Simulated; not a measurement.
## Collinear magnetic orders of BaMn2P2

Does BaMn2P2 prefer parallel or opposed moments?

Method: PBEsol; plane-wave spin-polarised DFT, collinear, PAW, self-consistent single point; PAW set soft_1.

**Measured values to reproduce.**

For BaMn2P2, tetragonal ThCr2Si2-type (quoted from earlier work), “Nature of the Magnetic Order in BaMn2As2” (2009, arxiv:0907.4094) quotes earlier work: moment (ordered moment per Mn) 4.2 ± 0.1 μB [literature value cited for comparison; measurement temperature and sample form not stated …].

This is a report of a sequence of runs, with most program output left out.

In doubt: couplings from runs with rigid moments are approximate, which bears on exchange couplings and what follows from them.

### Step 1. The structure

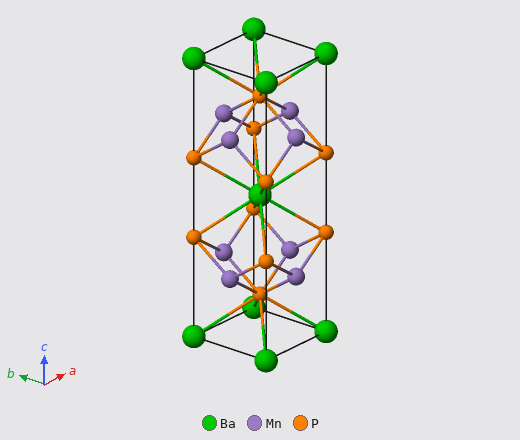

The starting structure, seen from a free direction (barium green, manganese light purple, phosphorus orange). This picture shows the conventional cell, with its axes. Some periodic images of atoms are drawn too.

### Step 2. Start 1: ferro ++

The first start has every moment pointing the same way.

The input, input.yaml:

```yaml
crystal:
  lattice:
    - [-2.0185, 2.0185, 6.5305]
    - [2.0185, -2.0185, 6.5305]
    - [2.0185, 2.0185, -6.5305]
  atoms:
    - { symbol: Ba, position: [0.0, 0.0, 0.0] }
    - { symbol: Mn, position: [0.75, 0.25, 0.5], spin: 3.5 }
    - { symbol: Mn, position: [0.25, 0.75, 0.5], spin: 3.5 }
    - { symbol: P, position: [0.357, 0.357, 0.0] }
    - { symbol: P, position: [0.643, 0.643, 0.0] }
magnetization:
  spin_polarized: true
kpoints:
  mp_grid: { grid: [14, 14, 14] }
hamiltonian:
  xc: pbesol
  pseudopotentials: { kind: paw, paw: { folder: soft_1 }, xc_functional: pbe }
scf:
  occupations: { method: fermi_dirac, width: 0.1 }
  lower_state_search: "off"
checkpoint:
  write: ground.run
  compress: false
  write_wavefunctions: false
  write_every: 100000
```

Command:

```console
$ dft run input.yaml --threads 4 --pin off --max-ram 8192MiB --backend cpu --events-out ev --progress --plain --runs-dir out
```

Wall time 25 s (4 threads of Intel Xeon Platinum 8488C (Sapphire Rapids), shared host); peak memory 1.3 GiB.

Site moment by atom:

```csv
atom,site moment (μB)
Ba1,-0.01
Mn2,2.28
Mn3,2.28
P4,-0.10
P5,-0.10
```

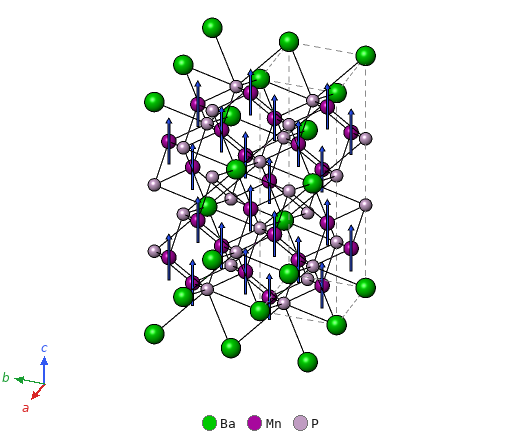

Site moment as arrows, the longest 2.28 μB. Up and down stand for the sign. Arrows give size and sign along the axis of quantisation, drawn up and down the page. 2×2×1 conventional cells are drawn. Some periodic images of atoms are drawn too.

The run ends ferromagnetic, with moments up to 2.28 μB.

### Step 3. Order 2, typed as antiferro +−

Opposed moments come next; the k mesh has the same density, so that energies compare.

input.yaml, as its differences from that of step 2:

```diff
@@ -8,3 +8,3 @@
     - { symbol: Mn, position: [0.75, 0.25, 0.5], spin: 3.5 }
-    - { symbol: Mn, position: [0.25, 0.75, 0.5], spin: 3.5 }
+    - { symbol: Mn, position: [0.25, 0.75, 0.5], spin: -3.5 }
     - { symbol: P, position: [0.357, 0.357, 0.0] }
```

Wall time 34 s (4 threads); peak memory 1.5 GiB; 2.2 min of CPU time.

Site moment by atom:

```csv
atom,site moment (μB)
Ba1,0.00
Mn2,3.23
Mn3,-3.23
P4,0.00
P5,0.00
```

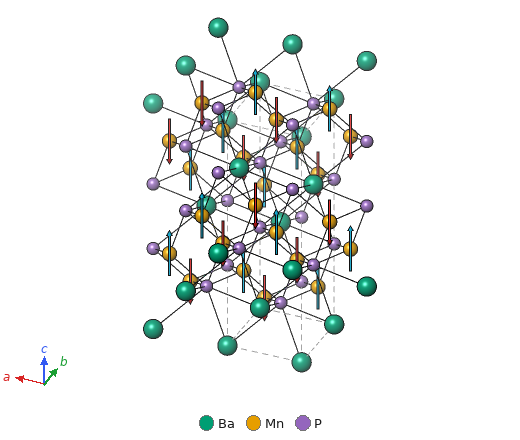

Site moment as arrows, the longest 3.23 μB. Up and down stand for the sign. Arrows give size and sign along the axis of quantisation, drawn up and down the page. The two directions have two colours. 2×2×1 conventional cells are drawn. Some periodic images of atoms are drawn too.

The run ends antiferromagnetic, with moments up to 3.23 μB, 123 meV an atom below the first run in free energy.

### Step 4. Order 3, typed as antiferro q=(0,1/2,0) +−+−

Wavevectors q are in fractions of the reciprocal vectors of the first cell as typed.

The cell is doubled to 10 atoms to hold this order.

input.yaml, the sections that differ from step 3:

```yaml
crystal:
  lattice:
    - [-2.0185, 2.0185, 6.5305]
    - [4.037, -4.037, 13.061]
    - [2.0185, 2.0185, -6.5305]
  atoms:
    - { symbol: Ba, position: [0.0, 0.0, 0.0] }
    - { symbol: Ba, position: [0.0, 0.5, 0.0] }
    - { symbol: Mn, position: [0.75, 0.125, 0.5], spin: 3.5 }
    - { symbol: Mn, position: [0.75, 0.625, 0.5], spin: -3.5 }
    - { symbol: Mn, position: [0.25, 0.375, 0.5], spin: 3.5 }
    - { symbol: Mn, position: [0.25, 0.875, 0.5], spin: -3.5 }
    - { symbol: P, position: [0.357, 0.1785, 0.0] }
    - { symbol: P, position: [0.357, 0.6785, 0.0] }
    - { symbol: P, position: [0.643, 0.3215, 0.0] }
    - { symbol: P, position: [0.643, 0.8215, 0.0] }
kpoints:
  mp_grid: { grid: [14, 7, 14] }
# magnetization, hamiltonian, scf, checkpoint: as in step 3
```

The job ended after 62 s (4 threads; peak memory 5.1 GiB).

Site moment by atom:

```csv
atom,site moment (μB)
Ba1,0.00
Ba2,0.00
Mn3,3.02
Mn4,-3.02
Mn5,3.02
Mn6,-3.02
P7,-0.03
P8,0.03
P9,-0.03
P10,0.03
```

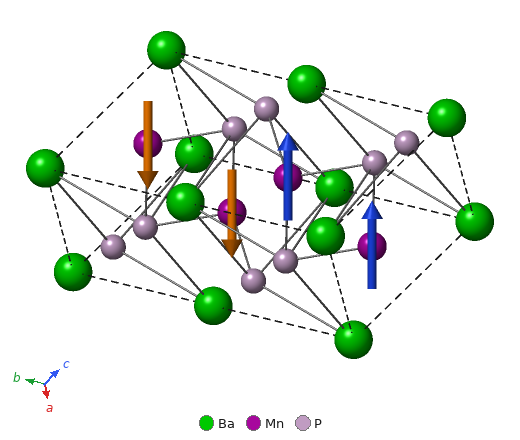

Site moment as arrows, the longest 3.02 μB. Up and down stand for the sign. Arrows give size and sign along the axis of quantisation, drawn up and down the page. The two directions have two colours. Bonds to atoms that aren't drawn are left out. Some periodic images of atoms are drawn too.

The run ends antiferromagnetic, with moments up to 3.02 μB, 58.8 meV an atom below the first run in free energy.

### Step 5. Start 4: antiferro q=(0,0,1/2) +−+−

A self-consistent run from these starting moments shows which magnetic state they lead to.

The cell is doubled to 10 atoms to hold this order.

This run holds the same structure in another cell (b 14.254 → 7.127 Å, c 7.127 → 14.254 Å).

input.yaml, the sections that differ from step 4:

```yaml
crystal:
  lattice:
    - [-2.0185, 2.0185, 6.5305]
    - [2.0185, -2.0185, 6.5305]
    - [4.037, 4.037, -13.061]
  atoms:
    - { symbol: Ba, position: [0.0, 0.0, 0.0] }
    - { symbol: Ba, position: [0.0, 0.0, 0.5] }
    - { symbol: Mn, position: [0.75, 0.25, 0.25], spin: 3.5 }
    - { symbol: Mn, position: [0.75, 0.25, 0.75], spin: -3.5 }
    - { symbol: Mn, position: [0.25, 0.75, 0.25], spin: 3.5 }
    - { symbol: Mn, position: [0.25, 0.75, 0.75], spin: -3.5 }
    - { symbol: P, position: [0.357, 0.357, 0.0] }
    - { symbol: P, position: [0.357, 0.357, 0.5] }
    - { symbol: P, position: [0.643, 0.643, 0.0] }
    - { symbol: P, position: [0.643, 0.643, 0.5] }
kpoints:
  mp_grid: { grid: [14, 14, 7] }
# magnetization, hamiltonian, scf, checkpoint: as in step 4
```

Elapsed: 37 s, on 4 threads; peak memory 3.4 GiB.

The run ends antiferromagnetic, with moments up to 3.20 μB, 63.5 meV an atom below the first run in free energy.

### Step 6. Ranking

Lowest of the starts tried; no proof of the ground state. Ranking, by row:

```csv
typed order,final state,order kept,energy over the lowest (meV an atom),energy (meV a magnetic atom),largest moment (μB),net moment (μB a cell),atoms
antiferro +-,antiferromagnetic,yes,0,0,3.228,0,5
"antiferro q=(0,0,1/2) +-+-",antiferromagnetic,yes,59.06,147.7,3.196,0,10
"antiferro q=(0,1/2,0) +-+-",antiferromagnetic,yes,63.81,159.5,3.016,0,10
ferro ++,ferromagnetic,yes,122.6,306.4,2.281,4.601,5
```

### Step 7. Check by the couplings

Couplings from a run on the lowest state (rigid moments), the nearest shells, then any above a tenth of the largest J:

```csv
pair,distance (Å),mean J (meV),range within the shell (meV)
Mn–Mn,2.85,-48.1,0
Mn–Mn,4.04,-19.4,0
Mn–Mn,5.71,4.40,0
Mn–Mn,6.38,1.98,0
Mn–Mn,6.53,-3.24,0
Mn–Mn,7.13,0.441,0
Mn–Mn,7.68,-0.0754,1.3
Mn–Mn,8.07,1.64,0
```

With E = −Σ J e·e over ordered pairs, summed pair by pair out to 11.42 Å, the orders cost (meV a magnetic atom):

```csv
typed order,self-consistent,from the couplings
antiferro +-,0.0,0.0
"antiferro q=(0,0,1/2) +-+-",147.7,30.9
"antiferro q=(0,1/2,0) +-+-",159.5,144.3
ferro ++,306.4,347.2
```

### Step 8. Outcome

```yaml
lowest_state_found: antiferromagnetic (typed antiferro +−)
largest_site_moment_in_that_state: 3.23 μB
net_moment_a_cell_in_that_state: 0 μB
next_state: antiferromagnetic, 148 meV a magnetic atom higher
```

In words: Of the runs that finished, the antiferromagnetic state from the start «antiferro +−» lies lowest, with moments up to 3.23 μB, 148 meV a magnetic atom below the next, another antiferromagnetic state. The couplings rank the orders as the self-consistent runs do; the largest miss is 117 meV, on an order at 148 meV.

To bear in mind: Only free energies at a smearing of 0.1 eV are compared; with states at the Fermi level the differences shift at zero width. Only 4 distinct end states were reached, which is no proof of the ground state: further patterns and wavevectors are not in the ranking. Computed site moments are spin alone, inside a sphere; measured ones hold the orbital part as well. The cell is a database entry; whether it is the phase that this substance takes at low temperature was not checked, so the results belong to this structure alone. The program's own search for lower states was off in the run that this rests on.

Calculation against experiment:

| quantity | measured | PBEsol |
| --- | --- | --- |
| moment (Mn) (μB) | 4.2 | 3.23 (-23.2 %) |

Measured values from arxiv:0907.4094 (2009).

How well it matches: The moment is off by -23.2 %. No cell relaxation is part of this session.

[Logs and program files are shortened in this print: banners, set-up blocks, solver, clock and traceback lines can be left out without a mark of their own.]

[Logs are printed without paths, hosts, clocks, repeated set-up lines and the standing remarks that a program may print on its own settings, such as how far it seeks lower states.]

[Hosts, paths, dates, database ids (printed as entryN), source tags and the programs' standing remarks are cut or masked in the printed files.]

[Where a cell is said to come from a database of computed structures, the database is the Materials Project.]
